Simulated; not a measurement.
# Sn: substituted relatives, part 2 of 2

What happens to the structure of Sn under Sn → Sr; Sn → Si? Each swap replaces an element on all its sites; cell and atoms are relaxed again.

DFT PBE, scalar-relativistic, plane waves, PAW.

### Step 5. Relaxing again on a mesh for the new cell (Sr)

input.yaml reads:

```yaml
crystal:
  lattice:
    - [0.0, 4.8118574189, 4.8118574189]
    - [4.8118574189, 0.0, 4.8118574189]
    - [4.8118574189, 4.8118574189, 0.0]
  atoms:
    - { symbol: Sr, position: [0.0, 0.0, 0.0] }
    - { symbol: Sr, position: [0.25, 0.25, 0.25] }
basis:
  ecutwfc: 420
kpoints:
  mp_grid: { grid: [8, 8, 8] }
hamiltonian:
  xc: pbe
scf:
  occupations: { method: gaussian, width: 0.1 }
output:
  forces: true
  stress: true
  eigenvalues: true
relax:
  adjacent_minimum: "off"
  f_tol: 0.01
  max_steps: 60
  cell: { stress_tol: 0.1 }
```

On the command line:

```bash
> dft run input.yaml --threads 1 --pin off --max-ram 2560MiB --backend cpu --events-out ev --progress --plain --runs-dir out
```

Standard output, shortened:

```text
Warning: RAYON_NUM_THREADS=1 ignored (pool sized by the plan → 1); use --threads N
[...]
Pseudopotentials: kind: paw
Pseudopotential: Sr, paw, valence charge 10, recommended cutoff 420 eV (normal), Sr.paw
Functional definition: PBE
[...]
Crystal: 2 atoms, lattice volume = 222.827 Å³
Basis set: ecut = 420 eV, 4285 PW (Γ), exchange–correlation on 96×96×96 points (8 copies of the dense FFT grid, shifted against one another)
Bands: 14, of which v1, the nominal top of the filled ones, is band 10 counted from 1 (9 counted from 0)
Symmetry: 48 space group operations
Space group: Fd-3m (ITA 227), of the structure as read, at distance tolerance 6.1e-5 Å
k-points: 29 of 512
[...]
SCF iter   1: F=—  HF=-7086.534335 eV  |F-HF|=—  |Δ(HF+E_count)|=         —  Δρ=1.17e-3  dr2=1.48e-2  ethr=1.77e-3  ⟨swp⟩=8.7  Hψ=2982  notcnv=0
[...]
--- Forces (eV/Å), atoms counted from 1 ---
  atom   1  Sr     0.00000000    -0.00000000     0.00000000
  atom   2  Sr    -0.00000000    -0.00000000     0.00000000
[...]
--- Stress (GPa, compression-positive) ---
        0.022023      -0.000000       0.000000
       -0.000000       0.022023      -0.000000
        0.000000      -0.000000       0.022023
  P = ⅓ Tr σ = 0.0220 GPa (0.220 kbar)
--- Band table (eV; the first three rows and the last of 29) ---
  k-point 0: bands = ["-36.2266", "-36.2142", "-18.2031", "-18.2031", "-18.2031", "-18.1365", "-18.1365", "-18.1365", "-1.2415", "2.0552", "2.0552", "2.0552", "2.2923", "2.2923"]
[...]
--- Relaxed structure (1 steps of the walk, 1 accepted, 1 SCFs on fresh bases) ---
  F+E_penalty+E_count = -7086.53826063 eV   max|allowed force component| = 9.252e-18 eV/Å   (the final SCF, on the basis selected at the relaxed cell)
  cell:  # Å, volume = 222.8272 Å³
    - [0.0, 4.8118574189, 4.8118574189]
    - [4.8118574189, 0.0, 4.8118574189]
    - [4.8118574189, 4.8118574189, 0.0]
  atoms:
    - { symbol: Sr, position: [0.0, 0.0, 0.0] }
    - { symbol: Sr, position: [0.25, 0.25, 0.25] }
```

Run time: 6.8 s. Hardware: 1 thread of AMD EPYC 7R43 (Zen 3), shared host; peak memory 0.51 GiB.

Relaxation path:

```csv
step,energy from step 1 (eV/cell),largest force component (eV/Å),pressure (GPa),volume (Å³)
1,0.0000,0.0000,0.02,222.83
2,0.0000,0.0000,0.02,222.83
```

Step 1 is the start. Step 2 repeats the geometry before it on a plane-wave basis chosen anew for that cell, so its energy need not be comparable with the rows above.

Lengths and angles in the start's conventional setting:

|  | before | after | change |
| --- | --- | --- | --- |
| a (Å) | 9.624 | 9.624 | 0.0 % |
| b (Å) | 9.624 | 9.624 | 0.0 % |
| c (Å) | 9.624 | 9.624 | 0.0 % |
| volume (Å³/atom) | 111.41 | 111.41 | 0.0 % |
| shortest distance (Å) | 4.167 | 4.167 | 0.0 % |
| space group (0.01 Å) | Fd-3m | Fd-3m | same |

The run keeps the 48 symmetry operations of the start, so it could not have lowered the symmetry.

### Step 6. Sn → Si: Si

Si comes from an earlier run at this level (2 atoms, E(σ→0) -1271.6165 eV, gap 0.61 eV over the zone).

### Step 7. The crystals compared

| swap | formula | volume (Å³/atom) | a (Å) | b (Å) | c (Å) | gap (eV) | space group |
| --- | --- | --- | --- | --- | --- | --- | --- |
| none | Sn | 36.90 | 4.708 | 4.708 | 4.708 | metal | Fd-3m (227) |
| Sn → Zr | Zr | 30.90 | 4.438 | 4.438 | 4.438 | metal | Fd-3m (227) |
| Sn → Zn | Zn | 24.79 | 4.124 | 4.124 | 4.124 | metal | Fd-3m (227) |
| Sn → Sr | Sr | 111.41 | 6.805 | 6.805 | 6.805 | metal | Fd-3m (227) |
| Sn → Si | Si | 20.45 | 3.867 | 3.867 | 3.867 | 0.61 i | Fd-3m (227) |

Lengths are those of the computed cell. Gaps are Kohn-Sham gaps over the whole zone (d direct, i indirect). Rows of earlier swaps come from the sessions before.

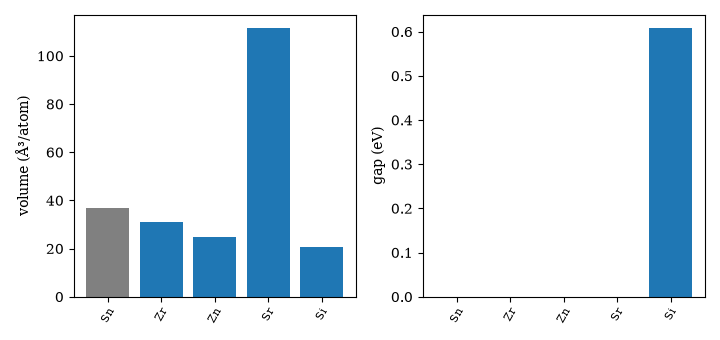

Volume, gap of each crystal; the start is grey.

### Step 8. Results

This closing draws on all 2 parts.

```
    quantity                             value
Sn → Sr (Sr)  111.41 Å³/atom, gap none (metal)
Sn → Si (Si)        20.45 Å³/atom, gap 0.61 eV
```

**Reading.** Per atom and against the relaxed parent, Sr is the largest of the new crystals (+202.0 %) and Si the smallest (-44.6 %). The start is a metal, while Si opens a gap.
